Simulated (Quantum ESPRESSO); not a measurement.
# Angle-resolved view of monolayer H-MoS2, strain +3 %, part 2 of 4

Aim: the bands that angle-resolved photoemission would see on monolayer H-MoS2, strain +3 %, and the vacuum level.

Quantum ESPRESSO 7.5; DFT, PBEsol, plane waves, ultrasoft GBRV pseudopotentials, scalar-relativistic.

So far: The structure; Projected DOS and spectra.

**3. Relaxation**

System of this step: MoS2. The cell holds 3 atoms: 2 S and 1 Mo. Cell: a = 3.264 Å, b = 3.264 Å, c = 18.130 Å, α = 90.0°, β = 90.0°, γ = 120.0°. It derives from MoS2. How the cell was made: sheets cut from a layered crystal; 1 sheet; biaxial strain (%): 3. Regions: L1, 1 atom (1 S); L2, 1 atom (1 Mo); L3, 1 atom (1 S). Vacuum lies along c.

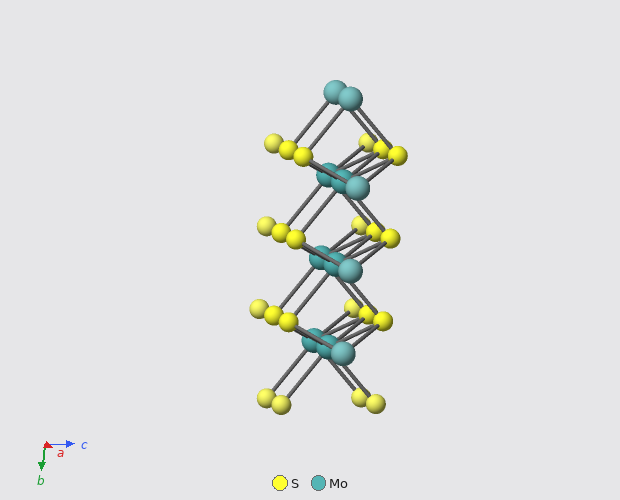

The cell of this step (sulfur yellow, molybdenum teal). 2×3×1 cells are drawn. Some periodic images of atoms are drawn too.

Levels and vacuum steps follow bond lengths, so the atoms are relaxed first. A dispersion term is on.

relax.in reads:

```
&control
  calculation = 'relax'
  prefix = 'pes'
  outdir = './tmp'
  pseudo_dir = './pp'
  tprnfor = .true.
  nstep = 45
  forc_conv_thr = 0.00117
/
&system
  ibrav = 0
  nat = 3
  ntyp = 2
  ecutwfc = 40.0
  ecutrho = 200.0
  occupations = 'smearing'
  nbnd = 21
  smearing = 'fd'
  degauss = 0.00147
  vdw_corr = 'dft-d3'
  dftd3_version = 4
/
&electrons
  conv_thr = 1.8e-08
  mixing_beta = 0.3
  electron_maxstep = 120
  mixing_mode = 'local-TF'
/
&ions
/
ATOMIC_SPECIES
S 32.0600 s_pbesol_v1.4.uspp.F.UPF
Mo 95.9500 mo_pbesol_v1.uspp.F.UPF
CELL_PARAMETERS angstrom
 3.264070000 0.000000000 0.000000000
 -1.632035000 2.826767540 0.000000000
 0.000000000 0.000000000 18.130296000
ATOMIC_POSITIONS crystal
S 0.666666667 0.333333333 0.586327769
Mo 0.333333333 0.666666667 0.500000000
S 0.666666667 0.333333333 0.413672231
K_POINTS automatic
6 6 1 0 0 0
```

On the command line:

```
$ OMP_NUM_THREADS=1 mpirun -n 4 pw.x -nk 4 -in relax.in > relax.out
```

The program printed:

```text
[banner, memory and clock lines left out]
Program PWSCF v.7.5 starts

          URL

     Message from routine setup:
     using ibrav=0 with symmetry is DISCOURAGED, use correct ibrav instead

     G-vector sticks info

     bravais-lattice index     =            0
     lattice parameter (alat)  =       6.1682  a.u.
     unit-cell volume          =    1128.8885 (a.u.)^3
     number of atoms/cell      =            3
     number of atomic types    =            2
     number of electrons       =        26.00
     number of Kohn-Sham states=           21
     kinetic-energy cutoff     =      40.0000  Ry
     charge density cutoff     =     200.0000  Ry
     scf convergence threshold =      1.8E-08
     mixing beta               =       0.3000
     number of iterations used =            8  local-TF  mixing
     energy convergence thresh.=      1.0E-04
     force convergence thresh. =      1.2E-03
     Exchange-correlation= SLA  PW   PSX  PSC
                           (   1   4  10   8   0   0   0)
     nstep                     =           45

     celldm(1)=   6.168198  celldm(2)=   0.000000  celldm(3)=   0.000000
     celldm(4)=   0.000000  celldm(5)=   0.000000  celldm(6)=   0.000000

     crystal axes: (cart. coord. in units of alat)
               a(1) = (   1.000000   0.000000   0.000000 )
               a(2) = (  -0.500000   0.866025   0.000000 )
               a(3) = (   0.000000   0.000000   5.554506 )

     reciprocal axes: (cart. coord. in units 2 pi/alat)
               b(1) = (  1.000000  0.577350 -0.000000 )
               b(2) = (  0.000000  1.154701  0.000000 )
               b(3) = (  0.000000 -0.000000  0.180034 )

     PseudoPot. # 1 for S  read from file:
     ./pp/s_pbesol_v1.4.uspp.F.UPF
     Pseudo is Ultrasoft + core correction, Zval =  6.0
     Generated by new atomic code, or converted to UPF format
     Using radial grid of  907 points,  6 beta functions with:
                l(1) =   0
                l(2) =   0
                l(3) =   1
                l(4) =   1
                l(5) =   2
                l(6) =   2
     Q(r) pseudized with  8 coefficients,  rinner =    1.300   1.300   1.300
                                                       1.300   1.300

     PseudoPot. # 2 for Mo read from file:
     ./pp/mo_pbesol_v1.uspp.F.UPF
     Pseudo is Ultrasoft + core correction, Zval = 14.0
     Generated by new atomic code, or converted to UPF format
     Using radial grid of  889 points,  6 beta functions with:
                l(1) =   0
                l(2) =   0
                l(3) =   1
                l(4) =   1
                l(5) =   2
                l(6) =   2
     Q(r) pseudized with  6 coefficients,  rinner =    1.000   1.000   1.000
                                                       1.000   1.000

     atomic species   valence    mass     pseudopotential
     S                 6.00    32.06000     S ( 1.00)
     Mo               14.00    95.95000     Mo( 1.00)

     12 Sym. Ops. (no inversion) found

   Cartesian axes

     site n.     atom                  positions (alat units)
         1        S      tau(   1) = (   0.5000000   0.2886751   3.2567610  )
         2        Mo     tau(   2) = (  -0.0000000   0.5773503   2.7772529  )
         3        S      tau(   3) = (   0.5000000   0.2886751   2.2977448  )

     DFT-D3 Dispersion Correction (3-body terms):
       Reference C6 values for interpolation:

         atom   Coordination number   C6
         S          0.000           268.01
         S          0.995           261.99
         S          1.990           251.62
         Mo         0.000          1691.79
         Mo         1.942          1004.01
         Mo        11.056           674.22

       Values used:

         atom   Coordination number  R0_AB[au]  C6      C8
         S          3.493            3.128    251.62  12327.25
         Mo         9.283            3.547    674.22  77634.20
         S          3.493            3.128    251.62  12327.25

         Molecular C6 ( Ry / a.u.^6 ) =      3323.66

     number of k points=     7  Fermi-Dirac smearing, width (Ry)=  0.0015
                       cart. coord. in units 2pi/alat
        k(    1) = (   0.0000000   0.0000000   0.0000000), wk =   0.0555556
        k(    2) = (   0.0000000   0.1924501   0.0000000), wk =   0.3333333
        k(    3) = (   0.0000000   0.3849002   0.0000000), wk =   0.3333333
        k(    4) = (   0.0000000  -0.5773503   0.0000000), wk =   0.1666667
        k(    5) = (   0.1666667   0.2886751   0.0000000), wk =   0.3333333
        k(    6) = (   0.1666667   0.4811252   0.0000000), wk =   0.6666667
        k(    7) = (   0.3333333   0.5773503   0.0000000), wk =   0.1111111

     Dense  grid:    53795 G-vectors     FFT dimensions: (  27,  27, 160)

     Smooth grid:    38681 G-vectors     FFT dimensions: (  25,  25, 144)

     Initial potential from superposition of free atoms

     starting charge      25.9990, renormalised to      26.0000

     negative rho (up, down):  2.518E-03 0.000E+00
     Starting wfcs are   21 randomized atomic wfcs

     per-process dynamical memory:    45.3 Mb

     Self-consistent Calculation

     iteration #  1     ecut=    40.00 Ry     beta= 0.30
     Davidson diagonalization with overlap
     ethr =  1.00E-02,  avg # of iterations =  7.3

     Threshold (ethr) on eigenvalues was too large:
     Diagonalizing with lowered threshold

     Davidson diagonalization with overlap
     ethr =  2.91E-04,  avg # of iterations =  6.1

     negative rho (up, down):  1.556E-03 0.000E+00

     total energy              =    -187.62804996 Ry
     estimated scf accuracy    <       0.09040280 Ry

     iteration #  2     ecut=    40.00 Ry     beta= 0.30
     Davidson diagonalization with overlap
     ethr =  3.48E-04,  avg # of iterations =  1.0

     negative rho (up, down):  3.082E-04 0.000E+00

     total energy              =    -187.60100843 Ry
     estimated scf accuracy    <       0.06488163 Ry

     iteration #  3     ecut=    40.00 Ry     beta= 0.30
     Davidson diagonalization with overlap
     ethr =  2.50E-04,  avg # of iterations =  2.4

     negative rho (up, down):  2.515E-04 0.000E+00

     total energy              =    -187.61041398 Ry
     estimated scf accuracy    <       0.01096640 Ry

     iteration #  4     ecut=    40.00 Ry     beta= 0.30
     Davidson diagonalization with overlap
     ethr =  4.22E-05,  avg # of iterations =  3.1

     negative rho (up, down):  1.933E-04 0.000E+00

     total energy              =    -187.60994292 Ry
     estimated scf accuracy    <       0.00755602 Ry

[...]
iteration #  8     ecut=    40.00 Ry     beta= 0.30
[...]
total energy              =    -187.61315866 Ry
     estimated scf accuracy    <          5.2E-09 Ry

     iteration #  9     ecut=    40.00 Ry     beta= 0.30
     Davidson diagonalization with overlap
     ethr =  1.99E-11,  avg # of iterations =  2.0

[...]
total energy              =    -187.61315866 Ry
     estimated scf accuracy    <          2.1E-09 Ry

     iteration # 10     ecut=    40.00 Ry     beta= 0.30
     Davidson diagonalization with overlap
     ethr =  7.99E-12,  avg # of iterations =  1.3

[...]
End of self-consistent calculation

[...]
k = 0.0000-0.5774 0.0000 (  4836 PWs)   bands (ev):

[...]
k = 0.1667 0.4811 0.0000 (  4825 PWs)   bands (ev):

[...]
k = 0.3333 0.5774 0.0000 (  4830 PWs)   bands (ev):

[...]
3.7314   6.1347   6.8199   8.6495   9.3925

     the Fermi energy is    -0.0419 ev

!    total energy              =    -187.61315867 Ry
     estimated scf accuracy    <          3.3E-10 Ry
     smearing contrib. (-TS)   =      -0.00000000 Ry
     internal energy E=F+TS    =    -187.61315867 Ry

     The total energy is F=E-TS. E is the sum of the following terms:
     one-electron contribution =    -933.04881303 Ry
     hartree contribution      =     466.98234313 Ry
     xc contribution           =     -35.90037257 Ry
     ewald contribution        =     314.40337506 Ry
     DFT-D3 Dispersion         =      -0.04969125 Ry

     convergence has been achieved in  10 iterations

     negative rho (up, down):  2.697E-03 0.000E+00

     Forces acting on atoms (cartesian axes, Ry/au):

     atom    1 type  1   force =    -0.00000000   -0.00000000    0.00034085
     atom    2 type  2   force =     0.00000000    0.00000000    0.00000000
     atom    3 type  1   force =     0.00000000    0.00000000   -0.00034085

     Total force =     0.000482     Total SCF correction =     0.000016
     Energy error            =      1.7E-04 Ry
     Gradient error          =      3.4E-04 Ry/Bohr

     number of scf cycles    =   4
     number of bfgs steps    =   3

     energy             old  =    -187.6129842659 Ry
     energy             new  =    -187.6131586657 Ry

     CASE: energy            _new < energy            _old

     new trust radius        =       0.0008751711 bohr
     new conv_thr            =       0.0000000002 Ry

ATOMIC_POSITIONS (crystal)
S                0.6666666670        0.3333333330        0.5835563143
Mo               0.3333333330        0.6666666670        0.5000000000
S                0.6666666670        0.3333333330        0.4164436857

     XML data file
     NEW-OLD atomic charge density approx. for the potential

     negative rho (up, down):  2.697E-03 0.000E+00

     per-process dynamical memory:    47.6 Mb

     Self-consistent Calculation

     iteration #  1     ecut=    40.00 Ry     beta= 0.30
     Davidson diagonalization with overlap
     ethr =  1.00E-06,  avg # of iterations =  2.0

     Threshold (ethr) on eigenvalues was too large:
     Diagonalizing with lowered threshold

     Davidson diagonalization with overlap
     ethr =  6.61E-10,  avg # of iterations =  4.3

     negative rho (up, down):  2.697E-03 0.000E+00

     total energy              =    -187.61315896 Ry
     estimated scf accuracy    <       0.00000007 Ry

     iteration #  2     ecut=    40.00 Ry     beta= 0.30
     Davidson diagonalization with overlap
     ethr =  2.60E-10,  avg # of iterations =  1.0

     negative rho (up, down):  2.696E-03 0.000E+00

     total energy              =    -187.61315895 Ry
     estimated scf accuracy    <       0.00000003 Ry

     iteration #  3     ecut=    40.00 Ry     beta= 0.30
     Davidson diagonalization with overlap
     ethr =  1.09E-10,  avg # of iterations =  2.0

     negative rho (up, down):  2.696E-03 0.000E+00

     total energy              =    -187.61315896 Ry
     estimated scf accuracy    <          3.0E-09 Ry

     iteration #  4     ecut=    40.00 Ry     beta= 0.30
     Davidson diagonalization with overlap
     ethr =  1.15E-11,  avg # of iterations =  3.1

     negative rho (up, down):  2.696E-03 0.000E+00

     total energy              =    -187.61315896 Ry
     estimated scf accuracy    <          2.0E-10 Ry

     iteration #  5     ecut=    40.00 Ry     beta= 0.30
     Davidson diagonalization with overlap
     ethr =  7.56E-13,  avg # of iterations =  4.0

     negative rho (up, down):  2.697E-03 0.000E+00

     End of self-consistent calculation

          k = 0.0000 0.0000 0.0000 (  4881 PWs)   bands (ev):

[...]
2.1327   4.2758   4.7433   4.7735   5.5417

          k = 0.0000 0.1925 0.0000 (  4799 PWs)   bands (ev):

[...]
2.3519   4.8456   5.2479   5.8142   6.4997

          k = 0.0000 0.3849 0.0000 (  4839 PWs)   bands (ev):

[...]
3.1675   6.1335   6.5716   6.7597   7.1148

          k = 0.0000-0.5774 0.0000 (  4836 PWs)   bands (ev):

   -61.6705 -35.9922 -35.7647 -35.7600 -13.1350 -12.7673  -6.4593  -5.3777
    -4.8349  -4.1176  -2.4099  -2.0806  -1.4274   1.1101   1.6240   2.9571
     3.4404   5.2022   6.9939   7.3571   8.0805

          k = 0.1667 0.2887 0.0000 (  4816 PWs)   bands (ev):

   -61.6808 -35.8690 -35.7822 -35.7532 -13.8379 -13.0044  -5.7554  -4.7093
    -4.4860  -3.9337  -3.0080  -1.7412  -1.5780   1.1828   1.5581   1.7116
     3.2385   5.8356   6.2013   6.7703   7.9571

          k = 0.1667 0.4811 0.0000 (  4825 PWs)   bands (ev):

   -61.6705 -35.9554 -35.8027 -35.7600 -13.1503 -12.7522  -6.0417  -5.5975
    -4.6393  -3.9376  -3.2417  -2.3137  -1.4341   1.1475   1.7362   2.5098
     3.4887   6.0687   7.6396   7.7171   8.2628

          k = 0.3333 0.5774 0.0000 (  4830 PWs)   bands (ev):

   -61.6671 -35.9218 -35.8822 -35.7527 -12.9072 -12.6417  -6.1124  -5.2943
    -4.8354  -4.4078  -3.5551  -2.7197  -0.9529   0.4313   2.4177   2.5667
     3.7303   6.1347   6.8181   8.6494   9.3921

     the Fermi energy is    -0.0423 ev

!    total energy              =    -187.61315896 Ry
     estimated scf accuracy    <          6.4E-11 Ry
     smearing contrib. (-TS)   =      -0.00000000 Ry
     internal energy E=F+TS    =    -187.61315896 Ry

     The total energy is F=E-TS. E is the sum of the following terms:
     one-electron contribution =    -932.93545948 Ry
     hartree contribution      =     466.92609108 Ry
     xc contribution           =     -35.89964691 Ry
     ewald contribution        =     314.34554387 Ry
     DFT-D3 Dispersion         =      -0.04968751 Ry

     convergence has been achieved in   5 iterations

     negative rho (up, down):  2.697E-03 0.000E+00

     Forces acting on atoms (cartesian axes, Ry/au):

     atom    1 type  1   force =     0.00000000    0.00000000   -0.00000713
     atom    2 type  2   force =     0.00000000    0.00000000    0.00000000
     atom    3 type  1   force =     0.00000000    0.00000000    0.00000713

     Total force =     0.000010     Total SCF correction =     0.000009
     SCF correction compared to forces is large: reduce conv_thr to get better values
     Energy error            =      2.9E-07 Ry
     Gradient error          =      7.1E-06 Ry/Bohr

     bfgs converged in   5 scf cycles and   4 bfgs steps
     (criteria: energy <  1.0E-04 Ry, force <  1.2E-03 Ry/Bohr)

     End of BFGS Geometry Optimization

     Final energy             =    -187.6131589560 Ry

     File ./tmp/pes.bfgs deleted, as requested
Begin final coordinates

ATOMIC_POSITIONS (crystal)
S                0.6666666670        0.3333333330        0.5835563143
Mo               0.3333333330        0.6666666670        0.5000000000
S                0.6666666670        0.3333333330        0.4164436857
End final coordinates

     XML data file, charge density, pseudopotentials, collected wavefunctions

                                        0.00s GPU  (     375 calls)
```

It took 36 s on 4 MPI ranks of Arm Neoverse V1, shared host.

The steps of the relaxation:

```csv
step,energy less that of the first step (eV),largest force (eV/Å)
1,0.0000,0.9040
2,-0.0277,0.5833
3,-0.0441,0.2115
4,-0.0464,0.0088
5,-0.0464,0.0002
```

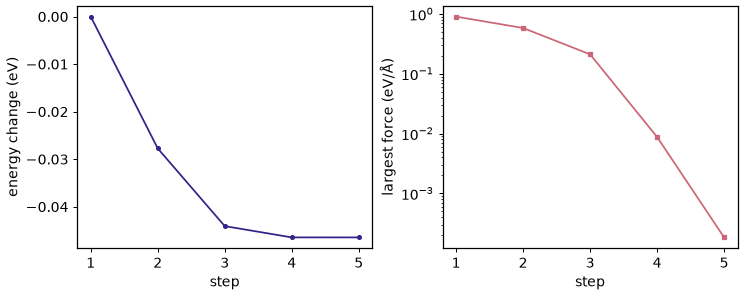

Energy and largest force along the relaxation.

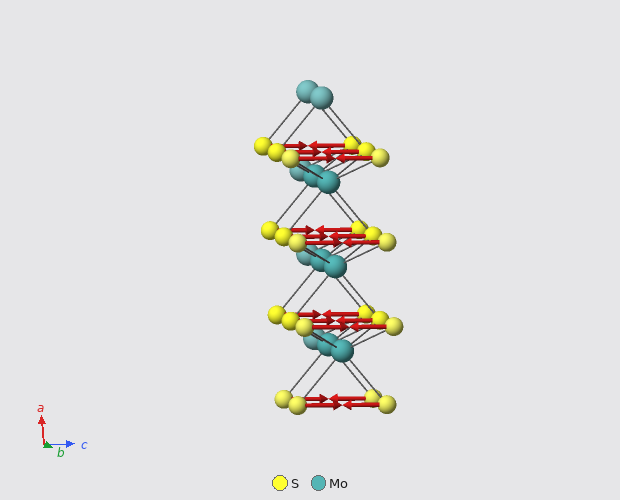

Displacements in the relaxation, exaggerated; the longest in the cell stands for 0.05 Å. 3×2×1 cells are drawn. Some periodic images of atoms are drawn too.

The atoms that moved most (Å):

```csv
atom,dx,dy,dz,length
S1,0.000,0.000,-0.050,0.050
S3,0.000,0.000,0.050,0.050
```

Final coordinates:

```
CELL_PARAMETERS angstrom
3.26407 0.00000 0.00000
-1.63203 2.82677 0.00000
0.00000 0.00000 18.13030
ATOMIC_POSITIONS crystal
S 0.66667 0.33333 0.58356
Mo 0.33333 0.66667 0.50000
S 0.66667 0.33333 0.41644
```

A gap read on the k-mesh alone can miss the band edges.

This step gave:

```
free energy       : -2552.6071 eV
Fermi energy      : -0.04233 eV
gap on the k-mesh : 0.9440 eV
```

The relaxation ends 15 meV an atom lower, with a largest force of 1.8e-4 eV/Å.

(Continued in part 3 of 4.)

[Logs are printed without paths, hosts, clocks, repeated set-up lines and the standing remarks that a program may print on its own settings, such as how far it seeks lower states.]

[Hosts, paths, dates, database ids (printed as entryN), source tags and the programs' standing remarks are cut or masked in the printed files.]

[Maps of the electrostatic potential energy from the unnamed code leave out the sawtooth potential of an applied field or a dipole correction, so their vacuum need not be flat; work functions include it.]
